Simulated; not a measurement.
# The substitutional impurity Pt_Zn in ZnO (P6_3mc) at charge −1

One charge state (−1) of a substitutional impurity in ZnO (P6_3mc), run in a cell of 72 host atoms with 1 Zn taken out and 1 Pt put in.

Method: plane-wave PAW DFT, r2SCAN; relaxation and single points of a defect supercell at fixed charge in a uniform background.

## 1. Set-up

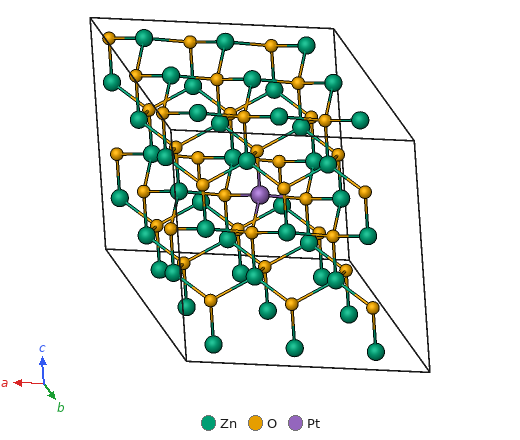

Start, viewed from a free direction; zinc teal, oxygen orange, platinum purple. Some periodic images of atoms are drawn too.

The cell holds 72 atoms: 35 Zn, 36 O and 1 Pt. Its edges and angles: a = 9.705 Å, b = 9.705 Å, c = 10.424 Å, α = 90.0°, β = 90.0°, γ = 120.0°. It derives from ZnO (space group P6_3mc). Nearest the centre at fractional (0.444, 0.556, 0.500): Pt38 at 0.00 Å, O11 at 1.97 Å, O43 at 1.97 Å, O35 at 1.97 Å, O40 at 1.98 Å, Zn9 at 3.21 Å, Zn41 at 3.21 Å, Zn13 at 3.21 Å. The cell carries charge −1.

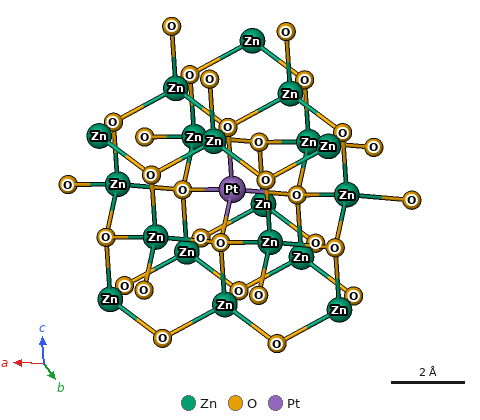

The atoms within 5 Å of the centre.

Known beforehand: the electronic dielectric constant, (5.30, 5.30, 5.34), and the static one, (10.07, 10.07, 10.93), from a response run on this crystal (DFPT, PBEsol) at that run's own cell.

The cell's shortest repeat is 9.7 Å.

The total moment is held at 1 μB.

## 2. Relaxation, r2SCAN

Random displacements of about 0.05 Å break the site symmetry at the start, so that the relaxation can reach a distorted minimum if there is one. Forces are taken at one point at (¼, ¼, ¼). The cell holds 1 electron more than the neutral one, with a uniform background that keeps it neutral on the whole. The electron count is odd, so at least one spin is unpaired; this run locks the moment at 1 μB.

Input file qm1_M1.relax/input.yaml:

```yaml
crystal:
  lattice:
    - [9.70468648, 0.0, 0.0]
    - [-4.85234324, 8.40450503, 0.0]
    - [0.0, 0.0, 10.424417]
  atoms:
    - { symbol: Zn, position: [0.22222222, 0.11111111, 0.25020876] }
    - { symbol: Zn, position: [0.11111111, 0.22222222, 0.00020876] }
    - { symbol: O, position: [0.22222222, 0.11111111, 0.43994624] }
    - { symbol: O, position: [0.11111111, 0.22222222, 0.18994624] }
    - { symbol: Zn, position: [0.22222222, 0.11111111, 0.75020876] }
    - { symbol: Zn, position: [0.11111111, 0.22222222, 0.50020876] }
    - { symbol: O, position: [0.22222222, 0.11111111, 0.93994624] }
    - { symbol: O, position: [0.11111111, 0.22222222, 0.68994624] }
    - { symbol: Zn, position: [0.22222222, 0.44444444, 0.25020876] }
    - { symbol: Zn, position: [0.11111111, 0.55555556, 0.00020876] }
    - { symbol: O, position: [0.22222222, 0.44444444, 0.43994624] }
    - { symbol: O, position: [0.11111111, 0.55555556, 0.18994624] }
    - { symbol: Zn, position: [0.22222222, 0.44444444, 0.75020876] }
    - { symbol: Zn, position: [0.11111111, 0.55555556, 0.50020876] }
    - { symbol: O, position: [0.22222222, 0.44444444, 0.93994624] }
    - { symbol: O, position: [0.11111111, 0.55555556, 0.68994624] }
    - { symbol: Zn, position: [0.22222222, 0.77777778, 0.25020876] }
    - { symbol: Zn, position: [0.11111111, 0.88888889, 0.00020876] }
    - { symbol: O, position: [0.22222222, 0.77777778, 0.43994624] }
    - { symbol: O, position: [0.11111111, 0.88888889, 0.18994624] }
    - { symbol: Zn, position: [0.22222222, 0.77777778, 0.75020876] }
    - { symbol: Zn, position: [0.11111111, 0.88888889, 0.50020876] }
    - { symbol: O, position: [0.22222222, 0.77777778, 0.93994624] }
    - { symbol: O, position: [0.11111111, 0.88888889, 0.68994624] }
    - { symbol: Zn, position: [0.55555556, 0.11111111, 0.25020876] }
    - { symbol: Zn, position: [0.44444444, 0.22222222, 0.00020876] }
    - { symbol: O, position: [0.55555556, 0.11111111, 0.43994624] }
    - { symbol: O, position: [0.44444444, 0.22222222, 0.18994624] }
    - { symbol: Zn, position: [0.55555556, 0.11111111, 0.75020876] }
    - { symbol: Zn, position: [0.44444444, 0.22222222, 0.50020876] }
    - { symbol: O, position: [0.55555556, 0.11111111, 0.93994624] }
    - { symbol: O, position: [0.44444444, 0.22222222, 0.68994624] }
    - { symbol: Zn, position: [0.55555556, 0.44444444, 0.25020876] }
    - { symbol: Zn, position: [0.44444444, 0.55555556, 0.00020876] }
    - { symbol: O, position: [0.55555556, 0.44444444, 0.43994624] }
    - { symbol: O, position: [0.44444444, 0.55555556, 0.18994624] }
    - { symbol: Zn, position: [0.55555556, 0.44444444, 0.75020876] }
    - { symbol: Pt, position: [0.44444444, 0.55555556, 0.50020876] }
    - { symbol: O, position: [0.55555556, 0.44444444, 0.93994624] }
    - { symbol: O, position: [0.44444444, 0.55555556, 0.68994624] }
    - { symbol: Zn, position: [0.55555556, 0.77777778, 0.25020876] }
    - { symbol: Zn, position: [0.44444444, 0.88888889, 0.00020876] }
    - { symbol: O, position: [0.55555556, 0.77777778, 0.43994624] }
    - { symbol: O, position: [0.44444444, 0.88888889, 0.18994624] }
    - { symbol: Zn, position: [0.55555556, 0.77777778, 0.75020876] }
    - { symbol: Zn, position: [0.44444444, 0.88888889, 0.50020876] }
    - { symbol: O, position: [0.55555556, 0.77777778, 0.93994624] }
    - { symbol: O, position: [0.44444444, 0.88888889, 0.68994624] }
    - { symbol: Zn, position: [0.88888889, 0.11111111, 0.25020876] }
    - { symbol: Zn, position: [0.77777778, 0.22222222, 0.00020876] }
    - { symbol: O, position: [0.88888889, 0.11111111, 0.43994624] }
    - { symbol: O, position: [0.77777778, 0.22222222, 0.18994624] }
    - { symbol: Zn, position: [0.88888889, 0.11111111, 0.75020876] }
    - { symbol: Zn, position: [0.77777778, 0.22222222, 0.50020876] }
    - { symbol: O, position: [0.88888889, 0.11111111, 0.93994624] }
    - { symbol: O, position: [0.77777778, 0.22222222, 0.68994624] }
    - { symbol: Zn, position: [0.88888889, 0.44444444, 0.25020876] }
    - { symbol: Zn, position: [0.77777778, 0.55555556, 0.00020876] }
    - { symbol: O, position: [0.88888889, 0.44444444, 0.43994624] }
    - { symbol: O, position: [0.77777778, 0.55555556, 0.18994624] }
    - { symbol: Zn, position: [0.88888889, 0.44444444, 0.75020876] }
    - { symbol: Zn, position: [0.77777778, 0.55555556, 0.50020876] }
    - { symbol: O, position: [0.88888889, 0.44444444, 0.93994624] }
    - { symbol: O, position: [0.77777778, 0.55555556, 0.68994624] }
    - { symbol: Zn, position: [0.88888889, 0.77777778, 0.25020876] }
    - { symbol: Zn, position: [0.77777778, 0.88888889, 0.00020876] }
    - { symbol: O, position: [0.88888889, 0.77777778, 0.43994624] }
    - { symbol: O, position: [0.77777778, 0.88888889, 0.18994624] }
    - { symbol: Zn, position: [0.88888889, 0.77777778, 0.75020876] }
    - { symbol: Zn, position: [0.77777778, 0.88888889, 0.50020876] }
    - { symbol: O, position: [0.88888889, 0.77777778, 0.93994624] }
    - { symbol: O, position: [0.77777778, 0.88888889, 0.68994624] }
  host:
    repeats: [3, 3, 2]
    atoms:
      - { symbol: Zn, position: [0.66666667, 0.33333333, 0.50041752] }
      - { symbol: Zn, position: [0.33333333, 0.66666667, 0.00041752] }
      - { symbol: O, position: [0.66666667, 0.33333333, 0.87989248] }
      - { symbol: O, position: [0.33333333, 0.66666667, 0.37989248] }
total_charge: -1
basis:
  ecutwfc: 500
  xc_grid: 2
hamiltonian:
  xc: r2scan
  pseudopotentials: { kind: paw, paw: { folder: soft_1 } }
kpoints:
  mp_grid: { grid: [1, 1, 1], shift: [0.25, 0.25, 0.25] }
magnetization:
  spin_polarized: true
  initial_magnetization: 1
  spin_locking: { lock_magnetization: hard }
scf:
  occupations: { method: fixed }
  max_iter: 80
output:
  forces: true
  charged_corrections:
    epsilon: [5.3, 5.3, 5.34]
    static_epsilon: [10.07, 10.07, 10.93]
    defect_position: [0.444444, 0.555556, 0.500209]
relax:
  f_tol: 0.02
  max_steps: 80
  random_displacement: { amplitude: 0.05, seed: 2289 }
checkpoint:
  write: "../qm1_M1.relax.run"
  compress: false
  write_wavefunctions: true
  write_every: 100000
```

Command:

```sh
dft run input.yaml --threads 4 --pin off --max-ram 15073MiB --backend cpu --events-out ev --progress --plain --runs-dir out
```

Numbers of over 12 decimals in the logs are rounded to 6 here.

The log of the run:

```text
[... repeated set-up lines and file paths are left out, and long positions are rounded to six places ...]
Warning: This run holds its total moment fixed (magnetization.spin_locking.lock_magnetization: hard) and mixes its density by anderson or broyden (scf.mixing.algorithm, typed or taken by auto). [...]
Engine: dft, aarch64-unknown-linux-gnu
Pseudopotentials: kind: paw
Pseudopotential: Zn, paw, valence charge 12, recommended cutoff 500 eV (meta_gga), soft_1/Zn.paw
Pseudopotential: O, paw, valence charge 6, recommended cutoff 500 eV (meta_gga), soft_1/O.paw
Pseudopotential: Pt, paw, valence charge 18, recommended cutoff 500 eV (meta_gga), soft_1/Pt.paw
Functional definition: r2SCAN
  parameter k0 = 0.174
  parameter k1 = 0.065
  parameter a1 = 4.9479
  exchange = r2scan_x(k0 = k0, k1 = k1, a1 = a1)
  correlation = r2scan_c
Crystal: 72 atoms, lattice volume = 850.248 Å³
Basis set: ecut = 500 eV, 21561 PW (Γ), exchange–correlation on 144×144×160 points (8 copies of the dense FFT grid, shifted against one another)
Bands: 400, of which v1, the nominal top of the filled ones, is band 328 counted from 1 (327 counted from 0)
Symmetry: 1 space group operations
k-points: 1
Non-local potential: Zn, projectors of the file, l = 0: 2, l = 1: 2, l = 2: 3, l = 3: 1
Non-local potential: O, projectors of the file, l = 0: 2, l = 1: 2, l = 2: 1
Non-local potential: Pt, projectors of the file, l = 0: 3, l = 1: 2, l = 2: 2, l = 3: 1
PAW form: soft (Blöchl's): semilocal exchange-correlation on the pseudo side does not see the compensation charge
PAW frozen core: Zn, regenerated for the run's functional (the file was generated under x = pbe(κ = 0.804, μ = 0.219515), c = pbe(β = 0.066725))
PAW frozen core: O, regenerated for the run's functional (the file was generated under x = pbe(κ = 0.804, μ = 0.219515), c = pbe(β = 0.066725))
PAW frozen core: Pt, regenerated for the run's functional (the file was generated under x = pbe(κ = 0.804, μ = 0.219515), c = pbe(β = 0.066725))
PAW one-centre angular grid: Zn, 590 points (default); XC on 160 Gauss nodes
PAW one-centre angular grid: O, 302 points (default); XC on 160 Gauss nodes
PAW one-centre angular grid: Pt, 590 points (default); XC on 160 Gauss nodes
Initial density: superposition of atomic densities (chi_scale 0.1, normalization cell, long waves kept (reshape's long-wave potential 0.47 eV rms))
Starting moments: Σ|m| = 1 μB on 72 of 72 sites
Initial wavefunctions: pseudopotential atomic-orbital guess
Functional: x = r2scan, c = r2scan; τ floored in thin density (d = 2e-4 eV/Å³)
SCF iter   1: F=—  HF=-149443.947684 eV  |F-HF|=—  |Δ(HF+E_count)|=         —  Δρ=7.85e-2 (↑7.62e-2 ↓7.85e-2)  dr2=4.27e2  dr2_τ=3.38e0  dr2_m=1.99e-2  M=1.000 μB ∫|m|=1.008 μB  β_m=1.20  ethr=3.10e-3  ⟨swp⟩=5.0  Hψ=2928  notcnv=0  defer=138
preconditioner: auto → Resta (q_TF=auto, 2.612 Å⁻¹)  ε∞=5.8  [insulator: Δε(μ)=0.227 eV  Ē_g=14.842 eV  n_scr=242 (ndim 8)  ℏωp=32.4 eV  f_vac=0.000  ε∞_Penn≈5.8]
spin=Collinear: Resta preconditioning applied to the charge; magnetization (m = ρ↑ − ρ↓) channel mixes plain (no charge-response kernel on spin).
SCF iter   2: F=—  HF=-149421.050851 eV  |F-HF|=—  |Δ(HF+E_count)|=    2.29e1  Δρ=4.00e-2 (↑4.00e-2 ↓3.77e-2)  dr2=5.09e1  dr2_τ=5.29e0  dr2_m=1.54e-1  M=1.000 μB ∫|m|=1.079 μB  β_m=1.20  ethr=3.10e-3  ⟨swp⟩=3.5  Hψ=1838  notcnv=0  defer=141  κ⁻¹=1.0e0(r=1)
SCF iter   3: F=—  HF=-149416.201423 eV  |F-HF|=—  |Δ(HF+E_count)|=    4.85e0  Δρ=2.64e-2 (↑2.64e-2 ↓2.53e-2)  dr2=2.28e1  dr2_τ=1.80e-1  dr2_m=5.79e-2  M=1.000 μB ∫|m|=1.148 μB  β_m=1.20  ethr=3.10e-3  ⟨swp⟩=2.5  Hψ=1535  notcnv=0  defer=140  κ⁻¹=9.5e-3(r=2)
SCF iter   4: F=—  HF=-149412.976940 eV  |F-HF|=—  |Δ(HF+E_count)|=    3.22e0  Δρ=1.16e-2 (↑1.13e-2 ↓1.16e-2)  dr2=3.35e0  dr2_τ=3.30e-2  dr2_m=3.57e-2  M=1.000 μB ∫|m|=1.609 μB  β_m=1.20  ethr=3.10e-3  ⟨swp⟩=2.5  Hψ=1540  notcnv=0  defer=136  κ⁻¹=3.4e-3(r=3)
SCF iter   5: F=—  HF=-149413.129360 eV  |F-HF|=—  |Δ(HF+E_count)|=   1.52e-1  Δρ=9.04e-3 (↑7.19e-3 ↓9.04e-3)  dr2=3.55e0  dr2_τ=3.89e-2  dr2_m=4.64e-2  M=1.000 μB ∫|m|=2.341 μB  β_m=1.20  ethr=5.12e-4  ⟨swp⟩=2.5  Hψ=1536  notcnv=0  defer=139  κ⁻¹=5.3e-4(r=4)
SCF iter   6: F=—  HF=-149413.027968 eV  |F-HF|=—  |Δ(HF+E_count)|=   1.01e-1  Δρ=4.68e-3 (↑4.68e-3 ↓3.61e-3)  dr2=2.98e-1  dr2_τ=5.73e-3  dr2_m=3.02e-2  M=1.000 μB ∫|m|=2.628 μB  β_m=1.20  ethr=5.12e-4  ⟨swp⟩=2.5  Hψ=1329  notcnv=0  defer=141  κ⁻¹=3.0e-4(r=5)
SCF iter   7: F=—  HF=-149413.218342 eV  |F-HF|=—  |Δ(HF+E_count)|=   1.90e-1  Δρ=3.99e-3 (↑2.98e-3 ↓3.99e-3)  dr2=3.93e-1  dr2_τ=7.41e-3  dr2_m=1.98e-2  M=1.000 μB ∫|m|=2.443 μB  β_m=1.20  ethr=4.54e-5  ⟨swp⟩=2.5  Hψ=1537  notcnv=0  defer=141  κ⁻¹=8.7e-5(r=6)
SCF iter   8: F=—  HF=-149413.280646 eV  |F-HF|=—  |Δ(HF+E_count)|=   6.23e-2  Δρ=2.57e-3 (↑2.33e-3 ↓2.57e-3)  dr2=3.35e-1  dr2_τ=3.21e-3  dr2_m=2.05e-3  M=1.000 μB ∫|m|=2.177 μB  β_m=1.20  ethr=4.54e-5  ⟨swp⟩=3.0  Hψ=1331  notcnv=0  defer=141  κ⁻¹=3.6e-5(r=7)
SCF iter   9: F=—  HF=-149413.265013 eV  |F-HF|=—  |Δ(HF+E_count)|=   1.56e-2  Δρ=1.42e-3 (↑1.42e-3 ↓1.11e-3)  dr2=2.66e-2  dr2_τ=1.32e-3  dr2_m=5.87e-3  M=1.000 μB ∫|m|=2.297 μB  β_m=1.20  ethr=4.54e-5  ⟨swp⟩=2.5  Hψ=1534  notcnv=0  defer=141  κ⁻¹=1.5e-5(r=8)
[...]
relax step  14: F+E_penalty+E_count = -149416.91368810 eV  Δ(F+E_penalty+E_count) = -8.623e-5 eV  max|allowed force component| = 1.134e-2 eV/Å  Δτ_max = 0.0073 Å  (10 SCF iters, accepted)
NSCF: frozen V_eff on 1 k-points
the band table was solved once a step of the walk had ended and its energy, with any forces and stress, was formed, with the checks that follow a solve (3048 applications of the Hamiltonian). They found nothing against the state; [...]
iter 1 solved again at ethr=1.41e-12 eV; its pass at ethr=3.10e-3 eV (dr2=9.26e-9 eV) is discarded
SCF iter   1: F=—  HF=-149416.913688 eV  |F-HF|=—  |Δ(HF+E_count)|=         —  Δρ=8.12e-7 (↑5.99e-7 ↓8.12e-7)  dr2=9.26e-9  dr2_τ=1.36e-10  dr2_m=4.29e-10  M=1.000 μB ∫|m|=1.115 μB  β_m=1.20  ethr=1.41e-12  ⟨swp⟩=2.0  Hψ=2873  notcnv=0
SCF iter   2: F=-149416.913688 eV  HF=-149416.913688 eV  |F-HF|=5.82e-10  |Δ(HF+E_count)|=   1.46e-9  Δρ=6.28e-7 (↑4.96e-7 ↓6.28e-7)  dr2=6.35e-9  dr2_τ=7.00e-11  dr2_m=9.15e-11  M=1.000 μB ∫|m|=1.115 μB  ethr=1.41e-12  ⟨swp⟩=2.5  Hψ=1787  notcnv=0
SCF 15 converged in 2 iterations: F = -149416.913688 eV  dr2 = 6.35e-9
NSCF: frozen V_eff on 1 k-points
the band table was solved once a step of the walk had ended and its energy, with any forces and stress, was formed, with the checks that follow a solve (2241 applications of the Hamiltonian). They found nothing against the state; [...]
SCF converged after 2 iterations
Stability not checked: this state was not tested for a lower state beside it, because the mixer in use, unlike msr1, does not test its closes by its own steps (another_mixer; see scf.mixing.algorithm and scf.lower_state_search)
Magnetization: 1.0000 μB (328.0000 up, 327.0000 down)
Absolute magnetization: 1.1228 μB (∫|ρ↑−ρ↓|, with the PAW one-centre terms)
Spin contamination: 0.0043 ħ² per cell (⟨S²⟩ above its minimum at these occupations)
Per-site moments (μB) at R_I (Å): [(1.5909071502331934e-5, 0.812147), (9.18147708023792e-5, 0.811249), (0.000861838, 0.801642), [... 69 left out ...]
Free energy (F): -149416.913688 eV
Harris-Foulkes:  -149416.913688 eV  (|F-HF|=5.82e-10)
Internal energy: -149416.913688 eV  (E = F + TS)
E sigma→0 (E₀):  -149416.913688 eV
Fermi energy:    8.118903 (↑ 8.118903, ↓ 8.083481) eV
--- Per-component energies (eV) ---
  E_band       = 568.680857
  E_kinetic    = 11812.958962
  E_local      = -80237.220683  (includes V_loc(G=0)·N_el)
  E_nonlocal   = 31197.648732
  E_hartree    = 30283.817782
  E_xc         = -5206.222786
  E_vxc        = -5749.982872  (∫ρ·V_xc dr)
  E_paw        = -82601.799025  (= ΣΔE_a)
  E_vpaw       = -17363.683122  (= ΣTr[D̂ρ^β])
  E_aug_tail   = 0.012359  (compensation charges beyond the density's cutoff)
  E_vtau       = 341.312499  (kinetic-family band-sum trace: ∫τ·v_τ [+ j·A + Jᵃ·Aᵃ] dr)
  E_ewald      = -54658.335942
  E_core_change = -7.773088  (= ΣΔE_core)
  E_smearing   = -0.000000  (= −TS)
  E_closure    = -0.000000  (closes the sum)
  E_deformation_potential = -14.365924  (in the stress; not in F)
  Σ components = -149416.913688   (vs F -149416.913688, Δ=0.00e0)
--- Forces (eV/Å), atoms counted from 1 ---
  atom   1  Zn     0.00034509    -0.00018523    -0.00045545
  atom   2  Zn     0.00000406     0.00010088     0.00002310
  [... 6 atoms left out ...]
  atom   9  Zn     0.00086510    -0.00142098     0.00048868
  [... 1 atom left out ...]
  atom  11  O     -0.00237666    -0.00241008    -0.00280807
  [... 1 atom left out ...]
  atom  13  Zn    -0.00083089    -0.00006479     0.00027254
  [... 19 atoms left out ...]
  atom  33  Zn     0.00006087     0.00006774     0.00127923
  [... 1 atom left out ...]
  atom  35  O     -0.00138098     0.00039153    -0.00089765
  [... 2 atoms left out ...]
  atom  38  Pt     0.01132457    -0.00614437     0.00345845
  [... 1 atom left out ...]
  atom  40  O     -0.00264771     0.00260116    -0.00850384
  atom  41  Zn     0.00160731     0.00051913     0.00364532
  [... 1 atom left out ...]
  atom  43  O     -0.00208106     0.00053344    -0.00168008
  [... 1 atom left out ...]
  atom  45  Zn     0.00022314     0.00204769     0.00097777
  [... 27 atoms left out ...]
  max |Σ_I F_I| component: 3.70e-3 eV/Å
--- Charged-cell corrections in eV (Makov–Payne, q = -1.000 e, ε = [10.070, 10.070, 10.930]) ---
  F (periodic)     = -149416.913688  (uncorrected; the corrections below are reported, never added to it)
  E_corr1          = +0.209311  (monopole, q²α_M/2ε̄L, of the cell on which ε is isotropic)
  F Makov-Payne    = -149416.704377  (F + E_corr1; no measured alignment; for a localised charge, not one spread in a band: unchecked)
  no potential alignment in this run, which stands beside a crystal: run the host's input off dft write-host-input, and read the two finished runs by dft place-levels (neither reads a slab, a wire or a sheet, whose cell leaves a vacuum)
--- Band table (eV) ---
  k-point 0 ↑: bands = ["-91.0766", "-45.1052", "-44.8755", "-44.1962", [... 392 left out ...] "17.9400", "17.9620", "18.0638", "18.1323"]
  k-point 0 ↓: bands = ["-90.7263", "-44.6071", "-44.2065", "-44.0467", [... 392 left out ...] "17.9428", "17.9651", "18.0747", "18.1412"]
--- Relaxed structure (14 steps of the walk, 12 accepted, 0 SCFs on fresh bases) ---
  F+E_penalty+E_count = -149416.91368810 eV   max|allowed force component| = 1.134e-2 eV/Å
  atoms:
    - { symbol: Zn, position: [0.224403, 0.110045, 0.250642] }
    - { symbol: Zn, position: [0.111255, 0.221764, 0.000983] }
    [... 6 atoms left out ...]
    - { symbol: Zn, position: [0.226266, 0.442629, 0.253719] }
    [... 1 atom left out ...]
    - { symbol: O, position: [0.191204, 0.414216, 0.441828] }
    [... 1 atom left out ...]
    - { symbol: Zn, position: [0.218852, 0.442175, 0.746972] }
    [... 19 atoms left out ...]
    - { symbol: Zn, position: [0.555848, 0.444243, 0.253011] }
    [... 1 atom left out ...]
    - { symbol: O, position: [0.565152, 0.435042, 0.434898] }
    [... 2 atoms left out ...]
    - { symbol: Pt, position: [0.412105, 0.607320, 0.473236] }
    [... 1 atom left out ...]
    - { symbol: O, position: [0.437508, 0.553502, 0.686509] }
    - { symbol: Zn, position: [0.558484, 0.775533, 0.248447] }
    [... 1 atom left out ...]
    - { symbol: O, position: [0.596167, 0.826307, 0.434081] }
    [... 1 atom left out ...]
    - { symbol: Zn, position: [0.551734, 0.774363, 0.743887] }
    [... 27 atoms left out ...]
```

Run time: 22 min. Hardware: 4 threads of Arm Neoverse V1, shared host; peak memory 5.1 GiB; 87 min of CPU time.

(Continued in part 2 of 2.)

[Logs are printed without paths, hosts, clocks, repeated set-up lines and the standing remarks that a program may print on its own settings, such as how far it seeks lower states.]

[Hosts, paths, dates, database ids (printed as entryN), source tags and the programs' standing remarks are cut or masked in the printed files.]

[A defect's name tells the site on which it was built; relaxed atoms can leave that site.]

[For some hosts the program warned that the k-mesh of the response run may be too coarse for force constants and the static dielectric constant; such warnings are not shown here.]
